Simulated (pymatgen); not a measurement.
# X-ray powder lines of FeP

FeP is orthorhombic, space group Pnma (No. 62). This is a computed pattern, not a measured one: kinematic X-ray intensities for Co Kα radiation (1.7903 Å) from 10° to 90°, with the atoms at rest and neutral spherical atoms. Lines under 0.5 % of the strongest are left out.

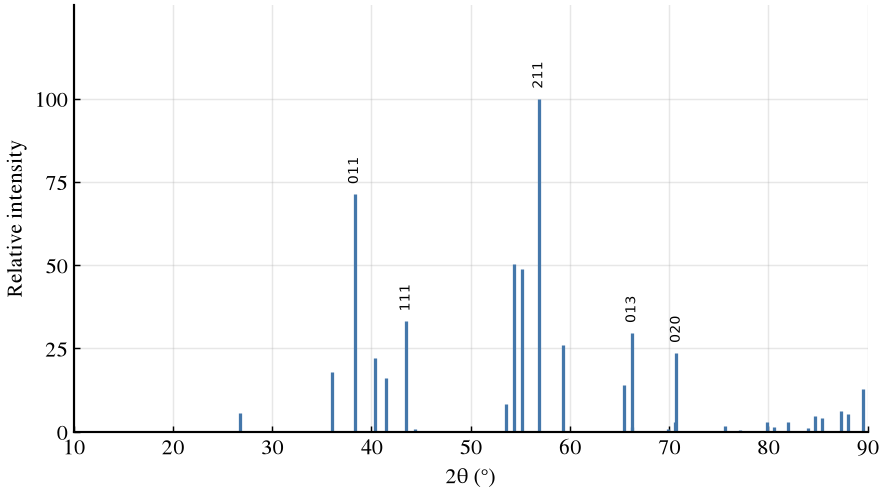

**Which spacing of lattice planes gives the strongest line?** d = λ / (2 sin θ) = 1.7903 / (2 × sin 28.435°) = 1.880 Å; the planes are (211).

**Where would the line at 43.52° stand with Mo Kα radiation (0.71073 Å)?** The spacing stays at 2.415 Å, so sin θ = 0.71073 / (2 × 2.415) = 0.1471 and 2θ = 16.9°.

The run (pymatgen, X-ray powder pattern, FeP) took 1.7 s on 1 thread of Arm Neoverse V1, shared host.
